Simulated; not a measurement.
# Ba on the K site in KF: how the atoms around it move

Ba on the K site in KF, a crystal with space group Fm3̄m: neutral, in a supercell of 54 atoms whose total spin moment was set to 1 μB. The atoms were relaxed with PBEsol.

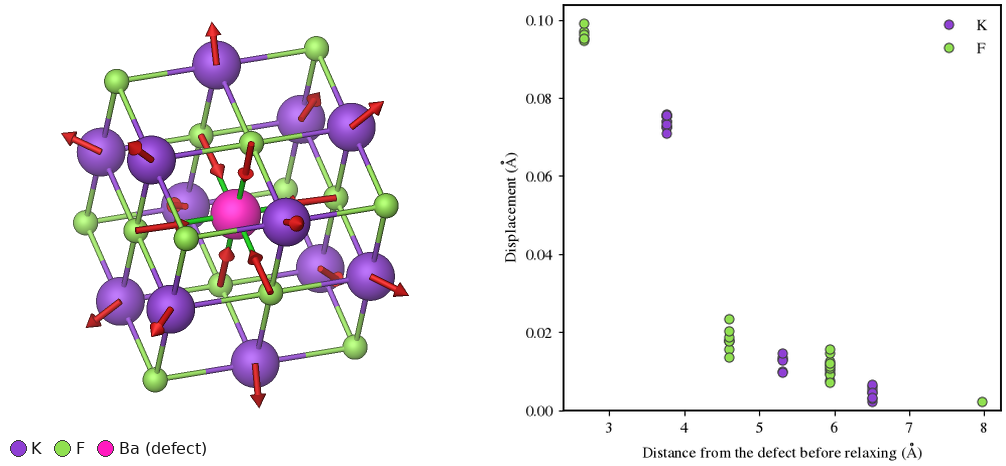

Left: the surroundings of the defect before relaxing, with arrows 15 times as long as the displacements. Right: how far each other atom moves.

The nearest neighbours of the Ba atom are six F. Their distance from it shrinks from 2.65 to 2.56 Å on average. The largest displacement of another atom is 0.10 Å; beyond 5.6 Å, half the shortest distance between a defect and its periodic image, no atom moves by more than 0.02 Å.

The run (relaxation of atoms, PBEsol, spin-polarised, K26BaF27, 54 atoms, k-mesh 1×1×1, cutoff 420 eV) took 2 min on 4 threads of Intel Xeon Platinum 8259CL at 2.50GHz (Skylake/Cascade Lake), shared host.
